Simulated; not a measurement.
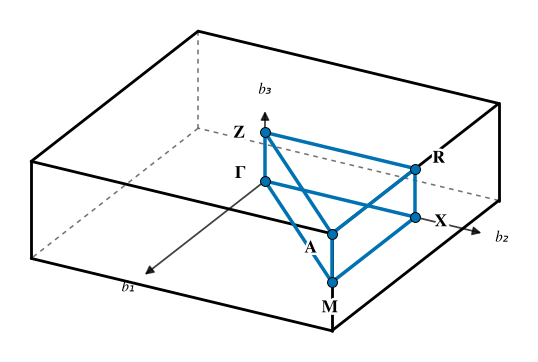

For B₂O₃, coordinates from a relaxation with the program, DFT PBE, scalar-relativistic, plane waves, PAW; the starting structure was generated, so it need not be a known form of this composition: the first Brillouin zone and its special points. Symmetry computed with spglib at a tolerance of 0.002 Å; standard conventional cell.

Space group P4/mmm (No. 123); a = 2.506 Å, b = 2.506 Å, c = 8.006 Å, α = 90.00°, β = 90.00°, γ = 90.00°.

Labels and path follow the convention of Hinuma et al. (2017), as computed by seekpath; the arrows show the directions of the reciprocal primitive vectors b₁, b₂, b₃, in which coordinates are given; lengths include the factor 2π.

List the special points with their coordinates and distances from Γ.

| point | k₁ | k₂ | k₃ | length of k (1/Å) |
| --- | --- | --- | --- | --- |
| Γ | 0 | 0 | 0 | 0.000 |
| Z | 0 | 0 | 1/2 | 0.392 |
| M | 1/2 | 1/2 | 0 | 1.773 |
| A | 1/2 | 1/2 | 1/2 | 1.815 |
| R | 0 | 1/2 | 1/2 | 1.313 |
| X | 0 | 1/2 | 0 | 1.253 |

What is the zone's volume?

(2π)³ over the primitive cell's volume of 50.30 Å³: 4.93 Å⁻³.

Cost: the PBE cell relaxation behind this (5 atoms in its input) took 31 s of wall time on one thread of Arm Neoverse V1, with a peak memory of 0.38 GiB. Command: `dft run input.yaml --threads 1 --pin off --max-ram 2048MiB --backend cpu --events-out ev --progress --plain --runs-dir out`. The host was shared with other jobs. The program was a development build.
